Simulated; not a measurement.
## Sb on the P site in GaP: levels by LDA and G0W0

Where do the states of Sb on the P site in GaP lie, and how far does G0W0 move them?

Main program and level: unnamed code; LDA, HSE06 and G0W0 in a supercell, plane waves, PAW.

## 1. Set-up

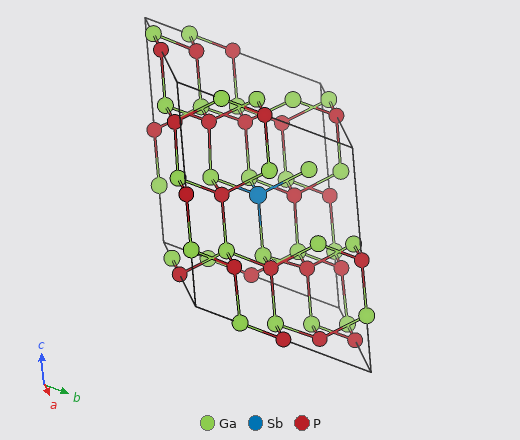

The cell as given, slightly off an axis (gallium green, antimony blue, phosphorus red). Some periodic images of atoms are drawn too.

The cell holds 32 atoms: 16 Ga, 1 Sb and 15 P. Cell: a = 9.441 Å, b = 9.441 Å, c = 9.441 Å, α = 109.5°, β = 109.5°, γ = 109.5°. It derives from GaP. Nearest the centre at fractional (0.000, 0.250, 0.000): Sb17 at 0.00 Å, Ga2 at 2.55 Å, Ga1 at 2.55 Å, Ga16 at 2.55 Å, Ga5 at 2.55 Å, P23 at 3.90 Å, P20 at 3.90 Å, P18 at 3.90 Å.

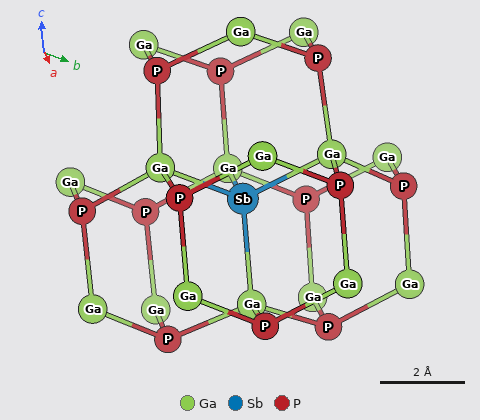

The atoms within 5 Å of the centre.

The structure was relaxed with LDA (ions only). The runs that relaxed it are not among those shown. Spin-orbit coupling is left out unless a step names it. The default PAW set here is soft_2. Its files were made with PBE.

## 2. The perfect supercell: LDA

This step: DFT, LDA, plane waves, PAW.

The input, input.yaml:

```yaml
crystal:
  lattice:
    - [-5.4505, 5.4505, -5.4505]
    - [5.4505, 5.4505, 5.4505]
    - [5.4505, -5.4505, -5.4505]
  atoms:
    - { symbol: Ga, position: [0.0, 0.0, 0.0] }
    - { symbol: Ga, position: [0.25, 0.5, 0.25] }
    - { symbol: Ga, position: [0.5, 0.0, 0.5] }
    - { symbol: Ga, position: [0.75, 0.5, 0.75] }
    - { symbol: Ga, position: [0.75, 0.25, 0.0] }
    - { symbol: Ga, position: [0.0, 0.75, 0.25] }
    - { symbol: Ga, position: [0.25, 0.25, 0.5] }
    - { symbol: Ga, position: [0.5, 0.75, 0.75] }
    - { symbol: Ga, position: [0.5, 0.5, 0.0] }
    - { symbol: Ga, position: [0.75, 0.0, 0.25] }
    - { symbol: Ga, position: [0.0, 0.5, 0.5] }
    - { symbol: Ga, position: [0.25, 0.0, 0.75] }
    - { symbol: Ga, position: [0.25, 0.75, 0.0] }
    - { symbol: Ga, position: [0.5, 0.25, 0.25] }
    - { symbol: Ga, position: [0.75, 0.75, 0.5] }
    - { symbol: Ga, position: [0.0, 0.25, 0.75] }
    - { symbol: P, position: [0.0, 0.25, 0.0] }
    - { symbol: P, position: [0.25, 0.75, 0.25] }
    - { symbol: P, position: [0.5, 0.25, 0.5] }
    - { symbol: P, position: [0.75, 0.75, 0.75] }
    - { symbol: P, position: [0.75, 0.5, 0.0] }
    - { symbol: P, position: [0.0, 0.0, 0.25] }
    - { symbol: P, position: [0.25, 0.5, 0.5] }
    - { symbol: P, position: [0.5, 0.0, 0.75] }
    - { symbol: P, position: [0.5, 0.75, 0.0] }
    - { symbol: P, position: [0.75, 0.25, 0.25] }
    - { symbol: P, position: [0.0, 0.75, 0.5] }
    - { symbol: P, position: [0.25, 0.25, 0.75] }
    - { symbol: P, position: [0.25, 0.0, 0.0] }
    - { symbol: P, position: [0.5, 0.5, 0.25] }
    - { symbol: P, position: [0.75, 0.0, 0.5] }
    - { symbol: P, position: [0.0, 0.5, 0.75] }
kpoints:
  mp_grid: { grid: [2, 2, 2] }
hamiltonian:
  xc: lda
scf:
  occupations: { method: fixed }
  n_extra_bands: 11
output:
  eigenvalues: true
```

Command:

```
$ dft run input.yaml --threads 3 --pin off --max-ram 92160MiB --backend cuda --events-out ev --progress --plain --runs-dir out --devices 1 --max-vram 13GiB
```

Numbers of over 12 decimals in the logs are rounded to 6 here.

The log of the run:

```text
scf.n_extra_bands = 11 over 144 filled bands (N_el = 288.0): the run solves 155 bands
GPUs: using 1 of 1 available (devices: 1).
Engine: dft, x86_64-unknown-linux-gnu
Pseudopotentials: kind: paw
Pseudopotential: Ga, paw, valence charge 13, recommended cutoff 420 eV (normal), Ga.paw
Pseudopotential: P, paw, valence charge 5, recommended cutoff 420 eV (normal), P.paw
Functional definition: SPW92
  exchange = slater_x
  correlation = pw_c
[...]
E_core_change = 29.533302  (= ΣΔE_core)
  E_smearing   = -0.000000  (= −TS)
  E_closure    = -0.000000  (closes the sum)
  Σ components = -70940.033059   (vs F -70940.033059, Δ=0.00e0)
--- Band table (eV) ---
  k-point 0: bands = [... 140 lower, 5.6246, 6.8413, 6.8413, 6.8413, 8.3379, 8.3379, 8.3379, 8.4496, ... 7 higher]
  k-point 1: bands = [... 140 lower, 5.4649, 5.4649, 6.5680, 6.5680, 8.8812, 8.8812, 9.4316, 9.4316, ... 7 higher]
  k-point 2: bands = [... 140 lower, 5.7112, 5.7112, 5.7112, 5.7112, 8.3406, 8.3406, 8.3406, 8.3406, ... 7 higher]
[key lines of the parts left out:]
SCF converged after 7 iterations
Free energy (F): -70940.033059 eV
Fermi energy:    6.841279 eV
```

Run time: 4.3 s. Hardware: 1 × NVIDIA H100 80GB HBM3 (shared by 6 runs) with 3 threads of AMD EPYC 7R13 (Zen 3), shared host; peak memory 0.95 GiB; 3.9 s of CPU time.

Numbers from this step:

- gap: 1.497 eV
- valence top at: k = Γ
- conduction bottom at: k = Γ
- least direct gap: 1.497 eV

In a supercell the zone is folded, so edges from different points of the primitive zone can meet at one k.

## 3. The perfect supercell: G0W0

G0W0 replaces the xc potential by the self-energy, built once from these orbitals. Only a window of levels is corrected, while the sums run over the empty bands that the input names.

This step: G0W0 on LDA, plane waves, PAW.

input.yaml, as its differences from that of step 2:

```diff
@@ -44,4 +44,6 @@
   occupations: { method: fixed }
-  n_extra_bands: 11
-output:
-  eigenvalues: true
+gw:
+  n_empty_bands: 1255
+  ecut_chi: 130.0
+  qp_bands: [v5, c5]
+  screening: { model: contour_deformation }
```

The log of the run:

```text
GPUs: using 1 of 1 available (devices: 1).
[...]
GPU FFT provider: cuFFT
GPU libraries: cuBLAS 13.8.2, cuFFT 12.4.0, cuSOLVER 12.3.4
Crystal: 32 atoms, lattice volume = 647.693 Å³
Basis set: ecut = 420 eV, 12623 PW (Γ)
Bands: 176, of which v1, the nominal top of the filled ones, is band 144 counted from 1 (143 counted from 0)
Symmetry: 384 space group operations
[...]
k-points: 3 of 8
[...]
0   147      8.3379    -6.9440    -3.7590   -10.9946  0.7867     8.6307     8.6295  root
[...]
2   146      8.3406    -9.4645    -3.8702   -13.9168  0.7769     8.9278     8.9227  root
     2   147      8.3406    -9.4645    -3.8702   -13.9168  0.7769     8.9278     8.9227  root
     2   148      8.3406    -9.4645    -3.8702   -13.9168  0.7769     8.9278     8.9227  root
     2   149      8.8812    -7.6117    -3.8922   -11.9532  0.7796     9.3335     9.3304  root
[key lines of the parts left out:]
SCF converged after 7 iterations
Free energy (F): -70940.033059 eV
Fermi energy:    6.841277 eV
```

The job ended after 52 s (1 × NVIDIA H100 80GB HBM3 (shared by 6 runs) with 3 threads; peak memory 4.4 GiB).

This step gave:

| Item | Value |
| --- | --- |
| bands summed | 1399 |
| RPA ε∞ on this mesh (eigenvalues) | 12.50, 12.50, 12.50 |
| plane waves in the screening matrix | 2171 |
| G0W0 gap on the mesh | 2.049 eV |
| k of the valence top | 0, 0, 0 |
| k of the conduction bottom | 0, 0, 0 |
| starting gap on the mesh | 1.497 eV |
| least direct G0W0 gap on the computed points | 2.049 eV |

The gap on the mesh goes from 1.50 eV to 2.05 eV, a correction of +0.55 eV. Between the two edge states, bare exchange in place of the xc potential would open the gap by 5.58 eV, and correlation takes back 5.02 eV.

## 4. The perfect supercell: HSE06

The screened hybrid is the usual rung above semilocal functionals: a quarter of exact exchange, cut off beyond a few ångström.

This step: DFT, HSE06, plane waves, PAW.

input.yaml, as its differences from that of step 3:

```diff
@@ -41,9 +41,7 @@
 hamiltonian:
-  xc: lda
+  xc: hse06
 scf:
   occupations: { method: fixed }
-gw:
-  n_empty_bands: 1255
-  ecut_chi: 130.0
-  qp_bands: [v5, c5]
-  screening: { model: contour_deformation }
+  n_extra_bands: 7
+output:
+  eigenvalues: true
```

The log of the run:

```text
[...]
GPUs: using 1 of 1 available (devices: 1).
[...]
davidson cushion auto → on  (no smearing: the cushion is to keep the highest requested band from converging to the state above it; pin scf.eigensolver.cushion to override)
[...]
GPU FFT provider: cuFFT
GPU libraries: cuBLAS 13.8.2, cuFFT 12.4.0, cuSOLVER 12.3.4
Crystal: 32 atoms, lattice volume = 647.693 Å³
Basis set: ecut = 420 eV, 12623 PW (Γ)
[...]
Free energy (F): -72649.740707 eV
Frozen-core exchange: fock
[...]
Internal energy: -72649.740707 eV  (E = F + TS)
E sigma→0 (E₀):  -72649.740707 eV
Fermi energy:    6.649344 eV
[...]
--- Band table (eV) ---
  k-point 0: bands = [... 140 lower, 5.3515, 6.6493, 6.6493, 6.6493, 8.9382, 8.9382, 8.9382, 9.2118, ... 3 higher]
  k-point 1: bands = [... 140 lower, 5.2263, 5.2263, 6.3605, 6.3605, 9.5627, 9.5627, 10.2205, 10.2205, ... 3 higher]
  k-point 2: bands = [... 140 lower, 5.4377, 5.4377, 5.4377, 5.4377, 9.1562, 9.1562, 9.1562, 9.1562, ... 3 higher]
```

The job ended after 17 s (1 × NVIDIA H100 80GB HBM3 (shared by 6 runs) with 3 threads; peak memory 1.8 GiB; 26 s of CPU time).

Numbers from this step:

| Item | Value |
| --- | --- |
| gap | 2.289 eV |
| valence top at | k = Γ |
| conduction bottom at | k = Γ |
| least direct gap | 2.289 eV |

The gap stands +0.79 eV against LDA.

## 5. Is the closed shell lowest? The triplet at this geometry

This step: DFT, LDA, plane waves, PAW.

The input, input.yaml:

```yaml
crystal:
  lattice:
    - [-5.4505, 5.4505, -5.4505]
    - [5.4505, 5.4505, 5.4505]
    - [5.4505, -5.4505, -5.4505]
  atoms:
    - { symbol: Ga, position: [0.0, -0.0196085812, 0.0] }
    - { symbol: Ga, position: [0.2696085812, 0.5196085812, 0.2696085812] }
    - { symbol: Ga, position: [0.5014271068, 0.0032280536, 0.5014271068] }
    - { symbol: Ga, position: [0.7481990532, 0.4967719464, 0.7481990532] }
    - { symbol: Ga, position: [0.7303914188, 0.25, 0.0] }
    - { symbol: Ga, position: [0.0, 0.7485728932, 0.2518009468] }
    - { symbol: Ga, position: [0.2518009468, 0.25, 0.4985728932] }
    - { symbol: Ga, position: [0.5014271068, 0.7514271068, 0.7532280536] }
    - { symbol: Ga, position: [0.4985728932, 0.5018009468, 0.0] }
    - { symbol: Ga, position: [0.7481990532, -0.0018009468, 0.2467719464] }
    - { symbol: Ga, position: [0.0, 0.5018009468, 0.4985728932] }
    - { symbol: Ga, position: [0.2467719464, -0.0018009468, 0.7481990532] }
    - { symbol: Ga, position: [0.2518009468, 0.7485728932, 0.0] }
    - { symbol: Ga, position: [0.4985728932, 0.25, 0.2518009468] }
    - { symbol: Ga, position: [0.7532280536, 0.7514271068, 0.5014271068] }
    - { symbol: Ga, position: [0.0, 0.25, 0.7303914188] }
    - { symbol: Sb, position: [0.0, 0.25, 0.0] }
    - { symbol: P, position: [0.2530200134, 0.755652697, 0.2530200134] }
    - { symbol: P, position: [0.5, 0.25, 0.5] }
    - { symbol: P, position: [0.7473673164, 0.744347303, 0.7473673164] }
    - { symbol: P, position: [0.7469799866, 0.5026326836, 0.0] }
    - { symbol: P, position: [0.0, -0.0030200134, 0.2526326836] }
    - { symbol: P, position: [0.2530200134, 0.5030200134, 0.505652697] }
    - { symbol: P, position: [0.494347303, -0.0026326836, 0.7473673164] }
    - { symbol: P, position: [0.5, 0.75, 0.0] }
    - { symbol: P, position: [0.7469799866, 0.25, 0.2526326836] }
    - { symbol: P, position: [0.0, 0.75, 0.5] }
    - { symbol: P, position: [0.2526326836, 0.25, 0.7469799866] }
    - { symbol: P, position: [0.2526326836, -0.0030200134, 0.0] }
    - { symbol: P, position: [0.505652697, 0.5030200134, 0.2530200134] }
    - { symbol: P, position: [0.7473673164, -0.0026326836, 0.494347303] }
    - { symbol: P, position: [0.0, 0.5026326836, 0.7469799866] }
kpoints:
  mp_grid: { grid: [2, 2, 2] }
hamiltonian:
  xc: lda
scf:
  occupations: { method: fermi_dirac, width: 0.01 }
  n_extra_bands: 14
output:
  eigenvalues: true
magnetization:
  spin_polarized: true
  initial_magnetization: 2.0
  spin_locking: { lock_magnetization: hard }
```

The log of the run:

```text
Warning: the band count 164 (scf.n_extra_bands) hosts the net moment |M| = 2.0000 μB (N_el = 298) but caps the reachable moment at 2·n_bands − N_el = 30.0000 μB, below the 182 bands that the automatic rule leaves for it — a moment growing past the seed, or the majority channel's smearing tail, pins there with fewer empty majority states than that count leaves; raise or omit scf.n_extra_bands unless the cap is intended
[...]
k-point 0 ↑: bands = [... 145 lower, 6.1433, 7.1706, 7.1706, 7.1706, 8.4157, 8.6235, 8.6235, 8.7494, ... 11 higher]
  k-point 1 ↑: bands = [... 145 lower, 5.8813, 6.0391, 6.7634, 6.9727, 9.0468, 9.1837, 9.5960, 9.5963, ... 11 higher]
  k-point 2 ↑: bands = [... 145 lower, 5.9300, 6.2614, 6.2614, 6.2614, 8.5551, 8.5551, 8.5551, 8.7738, ... 11 higher]
  k-point 2 ↓: bands = [... 145 lower, 5.9914, 6.3326, 6.3326, 6.3326, 8.6091, 8.6091, 8.6091, 8.8237, ... 11 higher]
[key lines of the parts left out:]
SCF converged after 10 iterations
Magnetization: 2.0000 μB (150.0000 up, 148.0000 down)
Free energy (F): -76547.567663 eV
Fermi energy:    7.890351 (↑ 8.754463, ↓ 7.026239) eV
```

Run time: 6 s. Hardware: 1 × NVIDIA H100 80GB HBM3 (shared by 6 runs) with 3 threads; peak memory 1 GiB; 7.3 s of CPU time.

## 6. The defect cell: LDA

input.yaml, as its differences from that of step 5:

```diff
@@ -43,9 +43,17 @@
 scf:
-  occupations: { method: fermi_dirac, width: 0.01 }
-  n_extra_bands: 14
+  occupations: { method: fixed }
+  n_extra_bands: 11
 output:
   eigenvalues: true
-magnetization:
-  spin_polarized: true
-  initial_magnetization: 2.0
-  spin_locking: { lock_magnetization: hard }
+  band_densities:
+    - { bands: [v5, v5] }
+    - { bands: [v4, v4] }
+    - { bands: [v3, v3] }
+    - { bands: [v2, v2] }
+    - { bands: [v1, v1] }
+    - { bands: [c1, c1] }
+    - { bands: [c2, c2] }
+    - { bands: [c3, c3] }
+    - { bands: [c4, c4] }
+    - { bands: [c5, c5] }
+  volumetric_format: npy
```

The log of the run:

```text
[...]
GPUs: using 1 of 1 available (devices: 1).
[...]
GPU FFT provider: cuFFT
GPU libraries: cuBLAS 13.8.2, cuFFT 12.4.0, cuSOLVER 12.3.4
Crystal: 32 atoms, lattice volume = 647.693 Å³
Basis set: ecut = 420 eV, 12623 PW (Γ)
Bands: 160, of which v1, the nominal top of the filled ones, is band 149 counted from 1 (148 counted from 0)
Symmetry: 24 space group operations
[...]
k-points: 3 of 8
[...]
GPU buffer pool allocated for 262144 grid points (all kernels)
[...]
SCF iter   1: F=—  HF=-76549.137677 eV  |F-HF|=—  |Δ(HF+E_count)|=         —  Δρ=6.71e-3  dr2=2.50e-1  ethr=1.77e-3  ⟨swp⟩=6.0  Hψ=1727  notcnv=0  defer=21
[...]
SCF iter   7: F=-76549.056910 eV  HF=-76549.056910 eV  |F-HF|=4.07e-8  |Δ(HF+E_count)|=   3.39e-7  Δρ=3.13e-6  dr2=7.01e-8  ethr=3.36e-11  ⟨swp⟩=12.0  Hψ=2536  notcnv=0
SCF 1 converged in 7 iterations: F = -76549.056910 eV  dr2 = 7.01e-8
[...]
SCF converged after 7 iterations
Free energy (F): -76549.056910 eV
[...]
Internal energy: -76549.056910 eV  (E = F + TS)
E sigma→0 (E₀):  -76549.056910 eV
Fermi energy:    7.252558 eV
[...]
--- Band table (eV) ---
  k-point 0: bands = [... 145 lower, 6.2286, 7.2526, 7.2526, 7.2526, 8.4417, 8.6572, 8.6572, 8.7851, ... 7 higher]
  k-point 1: bands = [... 145 lower, 5.9947, 6.1633, 6.8101, 7.0652, 9.0704, 9.2279, 9.6265, 9.6353, ... 7 higher]
  k-point 2: bands = [... 145 lower, 5.9854, 6.3786, 6.3786, 6.3786, 8.5892, 8.5892, 8.5892, 8.8156, ... 7 higher]
--- Band densities, each state counted as filled ---
  window                                       electrons  max residual (eV)  cut levels
  bands: [v5, v5]                               2.000000             1.2e-5           2
  bands: [v4, v4]                               2.000000             1.3e-5           2
  bands: [v3, v3]                               2.000000             1.6e-5           2
  bands: [v2, v2]                               2.000000             1.6e-5           2
  bands: [v1, v1]                               2.000000             1.6e-5           2
  bands: [c1, c1]                               2.000000             1.7e-6           1
  bands: [c2, c2]                               2.000000             2.0e-6           2
  bands: [c3, c3]                               2.000000             2.0e-6           2
  bands: [c4, c4]                               2.000000             1.7e-6           1
  bands: [c5, c5]                               2.000000             1.4e-6           2
```

It took 5 s on 1 × NVIDIA H100 80GB HBM3 (shared by 6 runs) with 3 threads; peak memory 1.2 GiB.

Reading the cycles: dr2 is the Hartree energy of the density residual (eV), the measure of convergence; HF is the Harris–Foulkes estimate of the energy, which meets the free energy F at convergence.

This step gave:

* highest filled to lowest empty level: 1.189 eV
* highest filled level at: k = Γ
* lowest empty level at: k = Γ
* least direct gap: 1.189 eV

Levels on the run's own zero; densities are means over the k mesh. Frontier bands, by row:

| band | lowest (eV) | highest (eV) | share of its density within 3 A of the centre | share of the cell's volume | participation ratio |
| --- | --- | --- | --- | --- | --- |
| v5 | 5.738 | 6.229 | 0.1683 | 0.1746 | 0.4768 |
| v4 | 5.985 | 6.229 | 0.3482 | 0.1746 | 0.3194 |
| v3 | 6.163 | 7.253 | 0.3991 | 0.1746 | 0.2461 |
| v2 | 6.379 | 7.253 | 0.1063 | 0.1746 | 0.3916 |
| v1 | 6.379 | 7.253 | 0.2458 | 0.1746 | 0.3417 |
| c1 | 8.442 | 9.07 | 0.0633 | 0.1746 | 0.763 |
| c2 | 8.589 | 9.228 | 0.2025 | 0.1746 | 0.8442 |
| c3 | 8.589 | 9.627 | 0.0648 | 0.1746 | 0.6272 |
| c4 | 8.785 | 9.635 | 0.123 | 0.1746 | 0.6336 |
| c5 | 8.785 | 9.696 | 0.0805 | 0.1746 | 0.6046 |

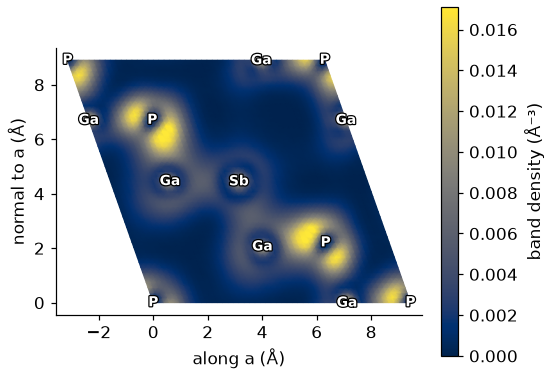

Band density in the ac plane at fractional y = 0.250, through the centre, with atoms of Ga and Sb and P within 0.45 Å of it.

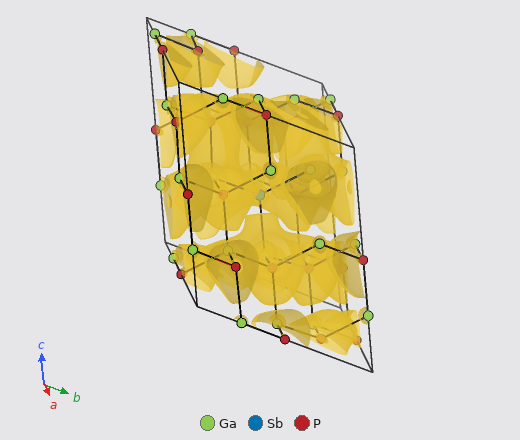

Surface of band density = 0.0034 Å⁻³, which holds about 70 % of the integral of its size.

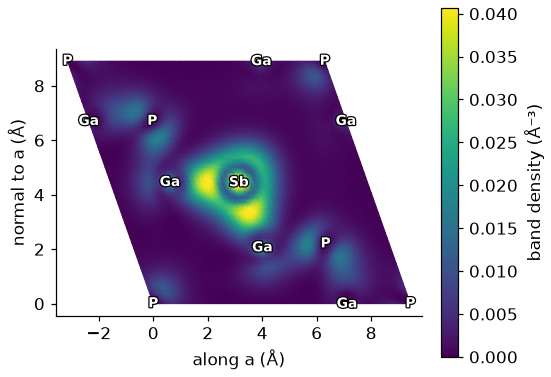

Band density in the ac plane at fractional y = 0.250, through the centre, with atoms of Ga and Sb and P within 0.45 Å of it.

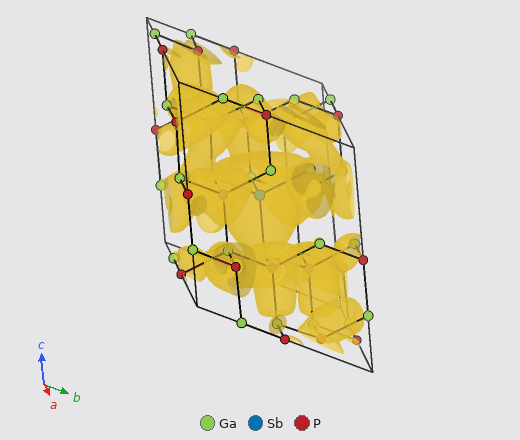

Surface of band density = 0.0034 Å⁻³, which holds about 70 % of the integral of its size.

The triplet lies +1.49 eV from this closed shell.

[end of part 1 of 2]

[Paths, hosts, dates, memory and timing lines, banners, echoed tables and standing remarks are left out of the program output.]

[Logs are printed without paths, hosts, clocks, repeated set-up lines and the standing remarks that a program may print on its own settings, such as how far it seeks lower states.]

[Runs of the session that timed out or met a known fault of the program may be left out.]

[Cells called generated may have been cut or substituted from an entry of the Crystallography Open Database or the Materials Project.]

[Hosts, paths, dates, database ids (printed as entryN), source tags and the programs' standing remarks are cut or masked in the printed files.]
